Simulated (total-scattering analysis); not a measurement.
# Aqueous CoI₂ at different concentrations

Shown are three simulated samples of aqueous CoI₂ at 300 K that differ in molality. The method: classical molecular dynamics, divalent ions of Li, Roberts, Chakravorty and Merz (J. Chem. Theory Comput. 9, 2733 (2013)); Joung-Cheatham ions (J. Phys. Chem. B 112, 9020 (2008)); SPC/E water (Berendsen, Grigera and Straatsma, J. Phys. Chem. 91, 6269 (1987)). Each curve is an average over some 12 ps.

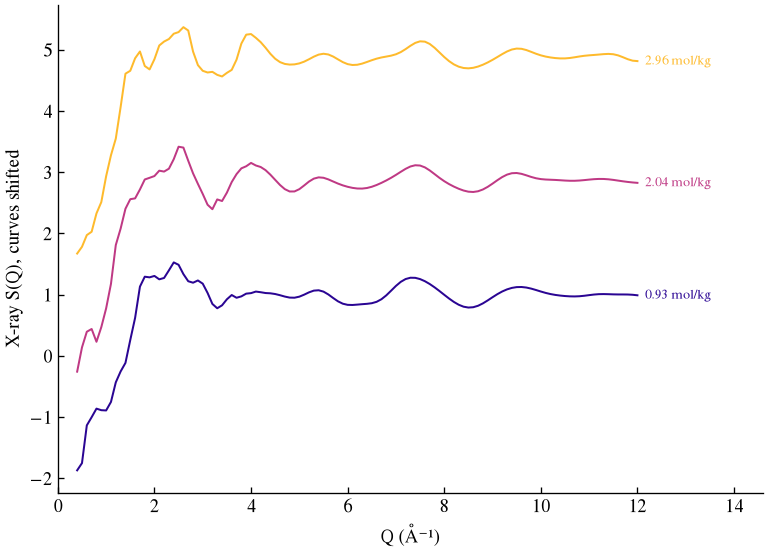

| molality (mol/kg) | density (g/cm³) | highest peak of S(Q) (Å⁻¹) | S there |
| --- | --- | --- | --- |
| 0.93 | 1.21 | 2.44 | 1.54 |
| 2.04 | 1.42 | 2.54 | 1.58 |
| 2.96 | 1.59 | 2.63 | 1.50 |

The density rises by 32 % from 0.93 mol/kg to 2.96 mol/kg. S(Q) may fall below zero in this (Faber–Ziman) form, because a smooth part from the difference between the atoms, ⟨f²⟩ − ⟨f⟩², is taken off first.

Wall times in the study that this comes from, which may hold more runs than are used here (LAMMPS, dynamics of 21800 steps in all), all on 1 thread of Arm Neoverse V2, shared host:

| formula | atoms | wall time |
| --- | --- | --- |
| CoH120I2O60 | 915 | 71 s |
| Co11H600I22O300 | 933 | 69 s |
| Co4H150I8O75 | 948 | 64 s |
